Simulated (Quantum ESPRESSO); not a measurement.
## Band-structure run of Br (part 1 of 2)

System: Br (Cmce, 4 atoms in the cell).
Method: Kohn-Sham DFT of a periodic cell, PBE, PseudoDojo 0.4.1 SR PBE standard, no spin polarisation (Quantum ESPRESSO 7.5).

The structure derives from an entry of the Crystallography Open Database.

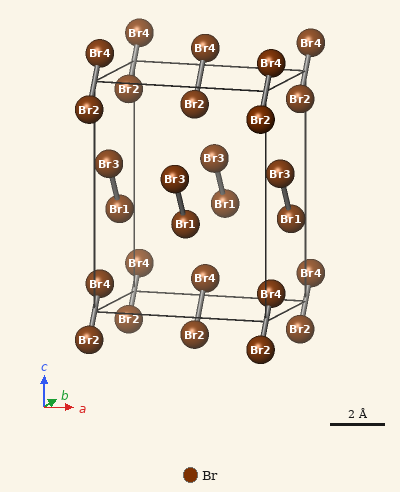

The input geometry (ball-and-stick view of the cell 2 times as large as that of the calculation, set on its symmetry axes, seen slightly off an axis; atoms are numbered from 1 in the order of the input). An atom can appear more than once, as a periodic image.

The input:
```
&CONTROL
  calculation = 'scf'
  prefix = 'pwscf'
  outdir = './tmp'
  pseudo_dir = './pseudo'
  tprnfor = .true.
  tstress = .true.
  disk_io = 'low'
/
&SYSTEM
  ibrav = 0
  nat = 4
  ntyp = 1
  ecutwfc = 46
  nbnd = 21
  occupations = 'smearing'
  smearing = 'fd'
  degauss = 0.00367493
/
&ELECTRONS
  conv_thr = 8d-10
  electron_maxstep = 120
  mixing_beta = 0.5
/
ATOMIC_SPECIES
Br    79.9040 Br.upf
CELL_PARAMETERS bohr
   6.3556213886   -4.3889834107    0.0000000000
   6.3556213886    4.3889834107    0.0000000000
   0.0000000000    0.0000000000   16.4449636543
ATOMIC_POSITIONS bohr
Br     6.3556213886    1.1841477242    6.4151803216
Br     6.3556213886    3.2048356865   14.6376621487
Br     6.3556213886   -1.1841477242   10.0297833328
Br     6.3556213886   -3.2048356865    1.8073015056
K_POINTS automatic
7 7 3 0 0 0
```

File bands.in:
```
&CONTROL
  calculation = 'bands'
  prefix = 'pwscf'
  outdir = './tmp'
  pseudo_dir = './pseudo'
  disk_io = 'low'
  verbosity = 'high'
/
&SYSTEM
  ibrav = 0
  nat = 4
  ntyp = 1
  ecutwfc = 46
  nbnd = 21
  occupations = 'smearing'
  smearing = 'fd'
  degauss = 0.00367493
/
&ELECTRONS
  conv_thr = 1d-08
  electron_maxstep = 120
  mixing_beta = 0.5
  diago_full_acc = .true.
/
ATOMIC_SPECIES
Br    79.9040 Br.upf
CELL_PARAMETERS bohr
   6.3556213886   -4.3889834107    0.0000000000
   6.3556213886    4.3889834107    0.0000000000
   0.0000000000    0.0000000000   16.4449636543
ATOMIC_POSITIONS bohr
Br     6.3556213886    1.1841477242    6.4151803216
Br     6.3556213886    3.2048356865   14.6376621487
Br     6.3556213886   -1.1841477242   10.0297833328
Br     6.3556213886   -3.2048356865    1.8073015056
K_POINTS crystal
60
 0.0000000000  0.0000000000  0.0000000000 1
 0.0527458215 -0.0527458215  0.0000000000 1
 0.1054916430 -0.1054916430  0.0000000000 1
 0.1582374645 -0.1582374645  0.0000000000 1
 0.2109832860 -0.2109832860  0.0000000000 1
 0.2637291075 -0.2637291075  0.0000000000 1
 0.3164749290 -0.3164749290  0.0000000000 1
 0.3692207505 -0.3692207505  0.0000000000 1
 0.2769155629 -0.4019155629  0.0000000000 1
 0.1846103753 -0.4346103753  0.0000000000 1
 0.0923051876 -0.4673051876  0.0000000000 1
 0.0000000000 -0.5000000000  0.0000000000 1
 0.0000000000 -0.5000000000 -0.2500000000 1
 0.0000000000 -0.5000000000 -0.5000000000 1
 0.0923051876 -0.4673051876 -0.5000000000 1
 0.1846103753 -0.4346103753 -0.5000000000 1
 0.2769155629 -0.4019155629 -0.5000000000 1
 0.3692207505 -0.3692207505 -0.5000000000 1
 0.3230681567 -0.3230681567 -0.5000000000 1
 0.2769155629 -0.2769155629 -0.5000000000 1
 0.2307629691 -0.2307629691 -0.5000000000 1
 0.1846103753 -0.1846103753 -0.5000000000 1
 0.1384577814 -0.1384577814 -0.5000000000 1
 0.0923051876 -0.0923051876 -0.5000000000 1
 0.0461525938 -0.0461525938 -0.5000000000 1
 0.0000000000  0.0000000000 -0.5000000000 1
 0.0000000000  0.0000000000 -0.2500000000 1
 0.0000000000  0.0000000000  0.0000000000 1
-0.0625000000 -0.0625000000  0.0000000000 1
-0.1250000000 -0.1250000000  0.0000000000 1
-0.1875000000 -0.1875000000  0.0000000000 1
-0.2500000000 -0.2500000000  0.0000000000 1
-0.3125000000 -0.3125000000  0.0000000000 1
-0.3750000000 -0.3750000000  0.0000000000 1
-0.4375000000 -0.4375000000  0.0000000000 1
-0.5000000000 -0.5000000000  0.0000000000 1
-0.4564069168 -0.5435930832  0.0000000000 1
-0.4128138337 -0.5871861663  0.0000000000 1
-0.3692207505 -0.6307792495  0.0000000000 1
-0.3692207505 -0.6307792495 -0.1666666667 1
-0.3692207505 -0.6307792495 -0.3333333333 1
-0.3692207505 -0.6307792495 -0.5000000000 1
-0.4128138337 -0.5871861663 -0.5000000000 1
-0.4564069168 -0.5435930832 -0.5000000000 1
-0.5000000000 -0.5000000000 -0.5000000000 1
-0.5000000000 -0.5000000000 -0.3333333333 1
-0.5000000000 -0.5000000000 -0.1666666667 1
-0.5000000000 -0.5000000000  0.0000000000 1
 0.0000000000  0.0000000000 -0.5000000000 1
-0.0454545455 -0.0454545455 -0.5000000000 1
-0.0909090909 -0.0909090909 -0.5000000000 1
-0.1363636364 -0.1363636364 -0.5000000000 1
-0.1818181818 -0.1818181818 -0.5000000000 1
-0.2272727273 -0.2272727273 -0.5000000000 1
-0.2727272727 -0.2727272727 -0.5000000000 1
-0.3181818182 -0.3181818182 -0.5000000000 1
-0.3636363636 -0.3636363636 -0.5000000000 1
-0.4090909091 -0.4090909091 -0.5000000000 1
-0.4545454545 -0.4545454545 -0.5000000000 1
-0.5000000000 -0.5000000000 -0.5000000000 1
```

Machine: 1 thread of Intel Xeon @ 2.80GHz (Skylake/Cascade Lake), 24 GiB of memory available, shared host.

Run as:
```bash
OMP_NUM_THREADS=1 pw.x -in pw.in > pw.out
OMP_NUM_THREADS=1 pw.x -in bands.in > bands.out
```

Log:
```
This program is part of the open-source Quantum ESPRESSO suite
     for quantum simulation of materials; please cite
         "P. Giannozzi et al., J. Phys.:Condens. Matter 21 395502 (2009);
         "P. Giannozzi et al., J. Phys.:Condens. Matter 29 465901 (2017);
         "P. Giannozzi et al., J. Chem. Phys. 152 154105 (2020);
          URL
     in publications or presentations arising from this work. More details at

     Message from routine setup:
     using ibrav=0 with symmetry is DISCOURAGED, use correct ibrav instead

     G-vector sticks info
     --------------------
     sticks:   dense  smooth     PW     G-vecs:    dense   smooth      PW
     Sum         817     817    245                38711    38711    6287

     Using Slab Decomposition

     bravais-lattice index     =            0
     lattice parameter (alat)  =       7.7238  a.u.
     unit-cell volume          =     917.4552 (a.u.)^3
     number of atoms/cell      =            4
     number of atomic types    =            1
     number of electrons       =        28.00
     number of Kohn-Sham states=           21
     kinetic-energy cutoff     =      46.0000  Ry
     charge density cutoff     =     184.0000  Ry
     scf convergence threshold =      8.0E-10
     mixing beta               =       0.5000
     number of iterations used =            8  plain     mixing
     Exchange-correlation= PBE
                           (   1   4   3   4   0   0   0)

     celldm(1)=   7.723801  celldm(2)=   0.000000  celldm(3)=   0.000000
     celldm(4)=   0.000000  celldm(5)=   0.000000  celldm(6)=   0.000000

     crystal axes: (cart. coord. in units of alat)
               a(1) = (   0.822862  -0.568241   0.000000 )
               a(2) = (   0.822862   0.568241   0.000000 )
               a(3) = (   0.000000   0.000000   2.129128 )

     reciprocal axes: (cart. coord. in units 2 pi/alat)
               b(1) = (  0.607635 -0.879908  0.000000 )
               b(2) = (  0.607635  0.879908 -0.000000 )
               b(3) = ( -0.000000  0.000000  0.469676 )

     PseudoPot. # 1 for Br read from file:
     Br.upf
     Pseudo is Norm-conserving + core correction, Zval =  7.0
     Generated using ONCVPSP code by D. R. Hamann
     Using radial grid of 1098 points,  6 beta functions with:
                l(1) =   0
                l(2) =   0
                l(3) =   1
                l(4) =   1
                l(5) =   2
                l(6) =   2

     atomic species   valence    mass     pseudopotential
     Br                7.00    79.90400     Br( 1.00)

      8 Sym. Ops., with inversion, found ( 4 have fractional translation)

   Cartesian axes

     site n.     atom                  positions (alat units)
         1        Br     tau(   1) = (   0.8228619   0.1533115   0.8305730  )
         2        Br     tau(   2) = (   0.8228619   0.4149299   1.8951372  )
         3        Br     tau(   3) = (   0.8228619  -0.1533115   1.2985554  )
         4        Br     tau(   4) = (   0.8228619  -0.4149299   0.2339912  )

     number of k points=    32  Fermi-Dirac smearing, width (Ry)=  0.0037
                       cart. coord. in units 2pi/alat
        k(    1) = (   0.0000000   0.0000000   0.0000000), wk =   0.0136054
        k(    2) = (   0.0000000   0.0000000   0.1565586), wk =   0.0272109
        k(    3) = (   0.0868051   0.1257011   0.0000000), wk =   0.0544218
        k(    4) = (   0.0868051   0.1257011   0.1565586), wk =   0.1088435
        k(    5) = (   0.1736101   0.2514022   0.0000000), wk =   0.0544218
        k(    6) = (   0.1736101   0.2514022   0.1565586), wk =   0.1088435
        k(    7) = (   0.2604152   0.3771033   0.0000000), wk =   0.0544218
        k(    8) = (   0.2604152   0.3771033   0.1565586), wk =   0.1088435
        k(    9) = (   0.1736101   0.0000000   0.0000000), wk =   0.0272109
        k(   10) = (   0.1736101   0.0000000   0.1565586), wk =   0.0544218
        k(   11) = (   0.2604152   0.1257011   0.0000000), wk =   0.0544218
        k(   12) = (   0.2604152   0.1257011   0.1565586), wk =   0.1088435
        k(   13) = (   0.3472202   0.2514022   0.0000000), wk =   0.0544218
        k(   14) = (   0.3472202   0.2514022   0.1565586), wk =   0.1088435
        k(   15) = (  -0.1736101  -0.5028044   0.0000000), wk =   0.0544218
        k(   16) = (  -0.1736101  -0.5028044   0.1565586), wk =   0.1088435
        k(   17) = (  -0.0868051  -0.3771033   0.0000000), wk =   0.0544218
        k(   18) = (  -0.0868051  -0.3771033   0.1565586), wk =   0.1088435
        k(   19) = (  -0.0000000  -0.2514022   0.0000000), wk =   0.0272109
        k(   20) = (  -0.0000000  -0.2514022   0.1565586), wk =   0.0544218
        k(   21) = (   0.3472202   0.0000000   0.0000000), wk =   0.0272109
        k(   22) = (   0.3472202   0.0000000   0.1565586), wk =   0.0544218
        k(   23) = (   0.4340253   0.1257011   0.0000000), wk =   0.0544218
        k(   24) = (   0.4340253   0.1257011   0.1565586), wk =   0.1088435
        k(   25) = (  -0.0868051  -0.6285055   0.0000000), wk =   0.0544218
        k(   26) = (  -0.0868051  -0.6285055   0.1565586), wk =   0.1088435
        k(   27) = (   0.0000000  -0.5028044   0.0000000), wk =   0.0272109
        k(   28) = (   0.0000000  -0.5028044   0.1565586), wk =   0.0544218
        k(   29) = (   0.5208303   0.0000000   0.0000000), wk =   0.0272109
        k(   30) = (   0.5208303   0.0000000   0.1565586), wk =   0.0544218
        k(   31) = (  -0.0000000  -0.7542066   0.0000000), wk =   0.0272109
        k(   32) = (  -0.0000000  -0.7542066   0.1565586), wk =   0.0544218

     Dense  grid:    38711 G-vectors     FFT dimensions: (  36,  36,  72)

     Initial potential from superposition of free atoms

     starting charge      27.9999, renormalised to      28.0000
     Starting wfcs are   16 randomized atomic wfcs +    5 random wfcs

     Self-consistent Calculation

     iteration #  1     ecut=    46.00 Ry     beta= 0.50
     Davidson diagonalization with overlap
     ethr =  1.00E-02,  avg # of iterations =  7.2

     Threshold (ethr) on eigenvalues was too large:
     Diagonalizing with lowered threshold

     Davidson diagonalization with overlap
     ethr =  3.15E-04,  avg # of iterations =  5.3

     total energy              =    -125.84819311 Ry
     estimated scf accuracy    <       0.08406173 Ry

     iteration #  2     ecut=    46.00 Ry     beta= 0.50
     Davidson diagonalization with overlap
     ethr =  3.00E-04,  avg # of iterations =  1.1

     total energy              =    -125.84760705 Ry
     estimated scf accuracy    <       0.01191189 Ry

     iteration #  3     ecut=    46.00 Ry     beta= 0.50
     Davidson diagonalization with overlap
     ethr =  4.25E-05,  avg # of iterations =  5.5

     total energy              =    -125.84865983 Ry
     estimated scf accuracy    <       0.00017952 Ry

     iteration #  4     ecut=    46.00 Ry     beta= 0.50
     Davidson diagonalization with overlap
     c_bands:  1 eigenvalues not converged
     ethr =  6.41E-07,  avg # of iterations =  7.8

     total energy              =    -125.84869243 Ry
     estimated scf accuracy    <       0.00002464 Ry

     iteration #  5     ecut=    46.00 Ry     beta= 0.50
     Davidson diagonalization with overlap
     ethr =  8.80E-08,  avg # of iterations =  2.0

     total energy              =    -125.84869473 Ry
     estimated scf accuracy    <       0.00000086 Ry

     iteration #  6     ecut=    46.00 Ry     beta= 0.50
     Davidson diagonalization with overlap
     ethr =  3.08E-09,  avg # of iterations =  2.0

     total energy              =    -125.84869489 Ry
     estimated scf accuracy    <       0.00000001 Ry

     iteration #  7     ecut=    46.00 Ry     beta= 0.50
     Davidson diagonalization with overlap
     ethr =  4.89E-11,  avg # of iterations =  3.2

     total energy              =    -125.84869490 Ry
     estimated scf accuracy    <          3.1E-09 Ry

     iteration #  8     ecut=    46.00 Ry     beta= 0.50
     Davidson diagonalization with overlap
     ethr =  1.10E-11,  avg # of iterations =  2.0

     End of self-consistent calculation

          k = 0.0000 0.0000 0.0000 (  4863 PWs)   bands (ev):

   -14.3774 -14.0640 -11.5421 -10.8746  -3.3769  -2.3810  -0.5872  -0.5852
    -0.1089  -0.0694   0.6350   1.2146   1.4966   1.5372   3.4243   4.1654
     7.5452   8.2360   8.9617  10.5754  10.6071

          k = 0.0000 0.0000 0.1566 (  4846 PWs)   bands (ev):

   -14.3087 -14.1536 -11.3693 -11.0375  -3.1722  -2.6962  -0.4460  -0.3746
    -0.0990  -0.0792   0.6280   0.9648   1.5066   1.5268   3.5019   3.8615
     7.9619   8.3559   9.4374  10.2591  10.5432
```

Run time: the PBE band structure behind this (4 atoms in its input) took 2.2 min (wall time) on one thread of Intel Xeon at 2.8 GHz (Skylake/Cascade Lake). The machine was shared with other jobs.
